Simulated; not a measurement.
# O_C-V_Si (0) in a 216-atom cell of SiC (F-43m), part 2 of 2

How does the lattice of SiC (F-43m) respond to O_C-V_Si at charge 0, and which states lie at the filling edge? The model is a cell of 216 host atoms with 1 site emptied and 1 O put on a site of the host.

Plane-wave PAW DFT, r2SCAN; relaxation and single points of a defect supercell.

So far: The starting structure; Relaxing the atoms, r2SCAN.

## 2. Relaxing the atoms, r2SCAN (continued)

Level of this step: plane-wave PAW DFT, r2SCAN; relaxation of all atoms of a defect supercell.

Step by step:

| step | energy less that of the first step (eV) | largest force component (eV/Å) |
| --- | --- | --- |
| 1 | 0.0000 | 2.3877 |
| 2 | -5.4248 | 1.2277 |
| 3 | -7.4264 | 0.1243 |
| 4 | -7.4313 | 0.0635 |
| 5 | -7.4328 | 0.0096 |
| 6 | -7.4328 | 0.0096 |

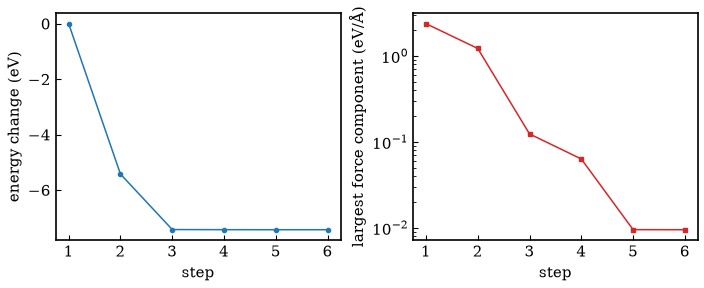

Energy and largest force along the relaxation.

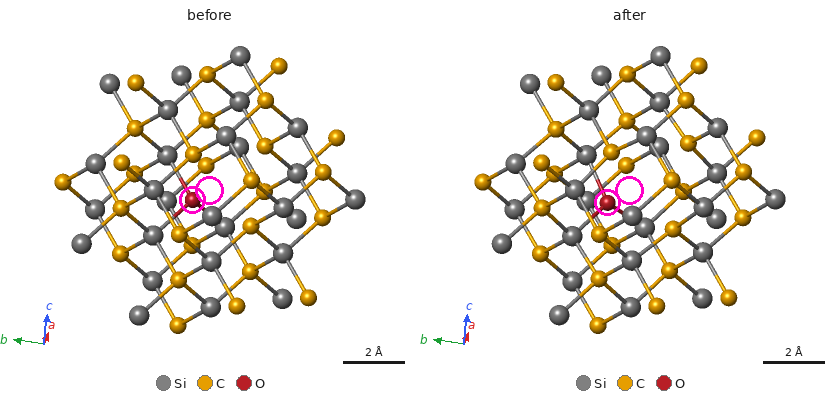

Before and after: the atoms that start within 5 Å of the centre. O112, which moves most, is ringed if it is among them. A ring with no atom in it marks the empty centre.

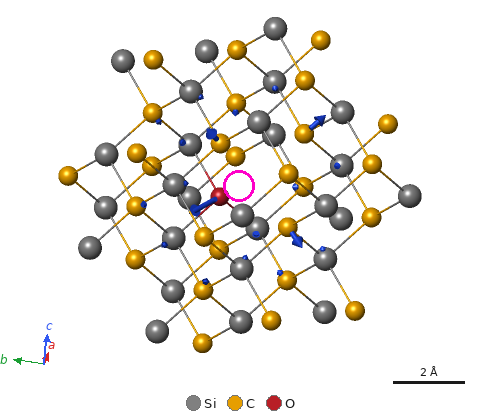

Displacements in the relaxation from the typed sites near the centre, exaggerated, the mean shift taken out; the longest in the cell stands for 0.30 Å. A ring marks the centre wherever it is empty.

The atoms that moved most (Å, from the sites as typed, ahead of the random displacement, the mean shift of all atoms taken out):

| atom | dx | dy | dz | length |
| --- | --- | --- | --- | --- |
| O112 | 0.174 | -0.174 | -0.174 | 0.302 |
| C117 | -0.089 | 0.089 | -0.069 | 0.143 |
| C118 | 0.069 | 0.089 | 0.089 | 0.143 |
| C109 | -0.089 | -0.069 | 0.089 | 0.143 |
| C110 | 0.032 | 0.029 | 0.003 | 0.043 |
| C189 | -0.029 | -0.032 | 0.003 | 0.043 |
| C132 | 0.032 | 0.003 | 0.029 | 0.043 |
| C142 | -0.003 | -0.032 | 0.029 | 0.043 |

The largest force component ends at 0.0096 eV/Å, within the tolerance of 0.01 eV/Å. The energy fell by 7.43 eV, counted from the randomly displaced start.

The atoms nearest to the centre after the run:

| atom | distance (Å) |
| --- | --- |
| O112 | 1.242 |
| Si130 | 2.411 |
| Si208 | 2.413 |
| Si177 | 2.413 |
| C109 | 2.513 |
| C117 | 2.513 |
| C118 | 2.515 |
| C132 | 3.178 |
| C110 | 3.178 |
| C142 | 3.180 |
| C111 | 3.180 |
| C189 | 3.181 |
| C180 | 3.181 |
| Si136 | 3.197 |
| Si106 | 3.197 |
| Si138 | 3.199 |

## 3. Single point on the relaxed structure

This run also reports how far each state near the gap is spread, and the spin density at the nuclei.

q0_M2.point/input.yaml

```yaml
crystal:
  checkpoint: "../q0_M2.relax_smeared.run"
  host: checkpoint
basis:
  ecutwfc: 500
  xc_grid: 2
hamiltonian:
  xc: r2scan
kpoints:
  mp_grid: { grid: [1, 1, 1] }
magnetization:
  spin_polarized: true
  initial_magnetization: 2
  spin_locking: { lock_magnetization: hard }
scf:
  occupations: { method: fermi_dirac, width: 0.01 }
  max_iter: 60
output:
  forces: true
  eigenvalues: true
  charged_corrections:
    epsilon: 7.06
    static_epsilon: 10.44
    defect_position: [0.541667, 0.541667, 0.625]
  eigenstates: { localisation: true }
  populations: true
  efg: {}
  band_densities: [{ bands: [v1, v1] }, { bands: [c1, c1] }]
  write_density: true
  write_potential: true
  volumetric_format: npy
  elf: true
checkpoint:
  read: "../q0_M2.relax_smeared.run"
  write: "../q0_M2.point.run"
  compress: false
  write_wavefunctions: false
  write_every: 100000
```

The run is started by

```console
$ dft run input.yaml --threads 12 --pin off --max-ram 56524MiB --backend cuda --events-out ev --progress --plain --runs-dir out --max-vram 78GiB
```

Numbers of over 12 decimals in the logs are rounded to 6 here.

What it wrote:

```text
Warning: the atoms were moved onto the symmetric positions of the space group found under crystal.symmetry.tolerance 1.0e-5 (fractional; no operation is sought that the atoms, as they stand in a round [...]
Warning: at least one further symmetry operation maps every atom of the structure, as the run holds it, onto an atom to within 2.53e-5 (fractional), and is not used: no operation is sought that the at [...]
[...]
Warning: checkpoint.read: the run can stay near the saved state's solution: 180 site(s) moved relative to the saved geometry (max |Δs| = 6.620e-6 fractional); the SCF starts from the saved state under [...]
[...]
SCF 1 converged in 3 iterations: F = -95935.956785 eV  dr2 = 6.12e-9
[...]
SCF converged after 3 iterations
[...]
spilling = 0.010344 (of n_electrons = 862.000000)
--- Band densities, each state counted as filled ---
[...]
```

The job ended after 16 s (1 × NVIDIA GB200 with 12 threads of Arm Neoverse V2, shared host; peak memory 2.3 GiB).

From eigenstates.tsv, first k-point; energies on the run's zero. The participation number counts the atoms that a state is spread over, of 215; bands count from 0.

| spin | band | energy (eV) | occupation | participation | largest share on | share |
| --- | --- | --- | --- | --- | --- | --- |
| down | 424 | 8.923 | 1.00 | 108.0 | C96 | 0.03 |
| down | 425 | 8.923 | 1.00 | 107.9 | C16 | 0.02 |
| down | 426 | 9.243 | 1.00 | 147.9 | C94 | 0.01 |
| down | 427 | 9.243 | 1.00 | 147.9 | C47 | 0.01 |
| down | 428 | 9.253 | 1.00 | 152.9 | C88 | 0.01 |
| down | 429 | 9.757 | 1.00 | 10.4 | C118 | 0.18 |
| down | 430 | 10.980 | 0.00 | 192.3 | Si130 | 0.01 |
| down | 431 | 11.039 | 0.00 | 195.5 | C118 | 0.01 |
| down | 432 | 11.039 | 0.00 | 195.7 | C109 | 0.01 |
| down | 433 | 11.167 | 0.00 | 6.2 | C118 | 0.37 |
| down | 434 | 11.167 | 0.00 | 6.2 | C109 | 0.28 |
| up | 426 | 8.900 | 1.00 | 110.6 | C94 | 0.02 |
| up | 427 | 9.213 | 1.00 | 137.8 | C109 | 0.02 |
| up | 428 | 9.213 | 1.00 | 137.8 | C118 | 0.02 |
| up | 429 | 9.265 | 1.00 | 158.2 | C16 | 0.01 |
| up | 430 | 9.704 | 1.00 | 7.5 | C109 | 0.25 |
| up | 431 | 9.704 | 1.00 | 7.5 | C118 | 0.33 |
| up | 432 | 10.975 | 0.00 | 191.0 | Si130 | 0.01 |
| up | 433 | 11.040 | 0.00 | 197.2 | Si131 | 0.01 |
| up | 434 | 11.040 | 0.00 | 197.2 | Si202 | 0.01 |
| up | 435 | 12.246 | 0.00 | 133.8 | Si130 | 0.03 |
| up | 436 | 12.328 | 0.00 | 165.7 | Si178 | 0.01 |

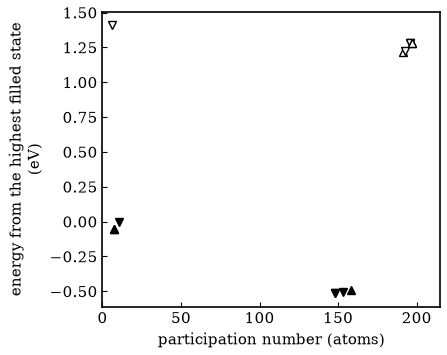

States next to the filling edge at the first k-point: energy against spread. Filled marks are occupied, open marks empty; triangles up and down are the spins.

Under r2SCAN at the zone centre alone, the highest filled state is spin down, spread over 10 of 215 atoms, and the lowest empty one, 1.22 eV above it, is spin up, spread over 191 of 215 atoms.

The largest moments in the atoms' spheres: C109 0.31, C117 0.31, C118 0.31, C39 0.02, C71 0.02, C140 0.02 μB.

Contact couplings A = (2/3) μ0 ge μB gN μN ρs / (2S h), for each element's most abundant magnetic isotope:

| atom | isotope | distance from the centre (Å) | contact spin density (e/Å³) | A (MHz) |
| --- | --- | --- | --- | --- |
| C109 | 13C | 2.51 | 0.923 | 76.9 |
| C117 | 13C | 2.51 | 0.923 | 76.9 |
| C118 | 13C | 2.52 | 0.922 | 76.8 |
| Si113 | 29Si | 3.88 | -0.207 | 13.6 |
| Si114 | 29Si | 3.88 | -0.207 | 13.6 |
| Si115 | 29Si | 3.89 | -0.207 | 13.6 |
| Si106 | 29Si | 3.20 | -0.180 | 11.8 |
| Si107 | 29Si | 3.20 | -0.180 | 11.8 |
| Si136 | 29Si | 3.20 | -0.180 | 11.8 |
| Si138 | 29Si | 3.20 | -0.180 | 11.8 |

From the caveats of place-levels on the r2SCAN run of this state at the zone centre alone, each cut to its opening words:

- charge 0 (2 μB): its only k-point is the zone centre, where a defect's energies can be off by tenths of an eV or more
- charge 0 (2 μB): flagged: stability check not made

## 4. Outcome

```json
{"charge": "0", "total moment": "2.00 μB, locked in the input", "energy gained in the first finished relaxation of this state as set up": "7.43 eV, from the randomly displaced start", "largest displacement from the ideal sites": "0.30 Å", "atoms nearest to the centre": "O 1.24, Si 2.41, Si 2.41, Si 2.41, C 2.51, C 2.51, C 2.52 Å", "highest filled state at the first k-point": "spin down, spread over 10 of 215 atoms", "lowest empty state at the first k-point": "1.22 eV above it, spin up, spread over 191 of 215 atoms", "largest contact hyperfine coupling": "77 MHz (13C, C109)"}
```

In words: At charge 0 the cell relaxes by 7.43 eV from its start (a figure that depends in part on that start) in its first finished relaxation; after the last one (r2SCAN) atoms stand up to 0.30 Å from the ideal sites; at the first k-point the highest filled state is spread over 10 of 215 atoms and the lowest empty one lies 1.22 eV above it. place-levels (r2SCAN) holds charge 0 at 2 μB. The energy fell by 7.433 eV from the randomly displaced start; against the sites as typed, O112 ends farthest off, by 0.30 Å, once the mean shift is taken out. Keep in mind: r2SCAN makes the gap too small and tends to spread out bound carriers.

[Logs are printed without paths, hosts, clocks, repeated set-up lines and the standing remarks that a program may print on its own settings, such as how far it seeks lower states.]

[Hosts, paths, dates, database ids (printed as entryN), source tags and the programs' standing remarks are cut or masked in the printed files.]

[A defect's name tells the site on which it was built; relaxed atoms can leave that site.]

[For some hosts the program warned that the k-mesh of the response run may be too coarse for force constants and the static dielectric constant; such warnings are not shown here.]
